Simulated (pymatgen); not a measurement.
# Diffraction lines of NaBi

NaBi is tetragonal, space group P4/mmm (No. 123). This is a computed pattern, not a measured one: kinematic X-ray intensities for X-rays of 0.4959 Å from 2° to 30°, with B factors of 0.9 to 1.3 Å² and neutral spherical atoms. Lines under 1 % of the strongest are left out.

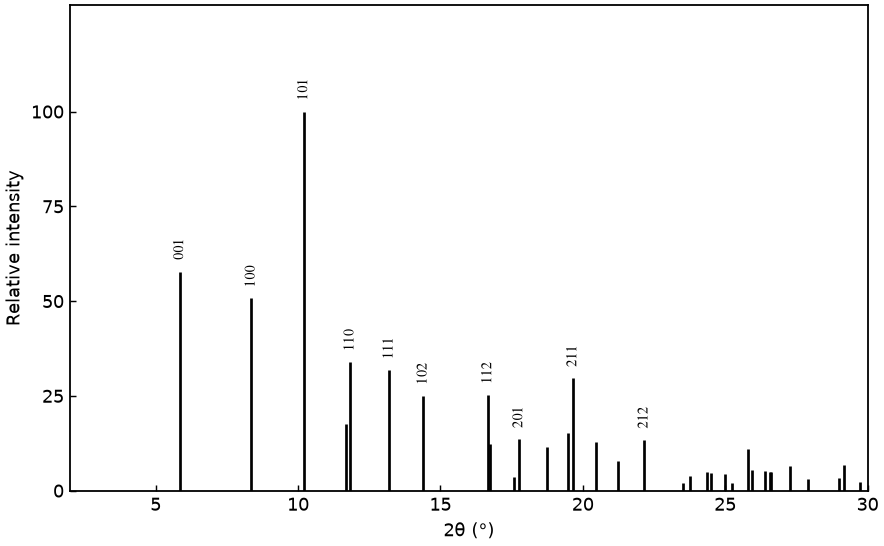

## Exercises

1. What d belongs to the highest line, at 2θ = 10.20°?
2. Where would the line at 19.65° stand with Mo Kα radiation (0.71073 Å)?
3. (100) stands at 8.35° and (001) at 5.84°. What are a and c of this tetragonal cell?

## Answers

1. d = λ / (2 sin θ) = 0.4959 / (2 × sin 5.100°) = 2.789 Å; the planes are (101).
2. The spacing stays at 1.453 Å, so sin θ = 0.71073 / (2 × 1.453) = 0.2446 and 2θ = 28.3°.
3. (100) gives a = d√(h² + k²) = 3.405 × 1.000 = 3.40 Å; (001) gives c = d = 4.867 Å.

Measured cost: 1.4 s on 1 thread of Arm Neoverse V2, shared host (pymatgen, X-ray powder pattern, NaBi).
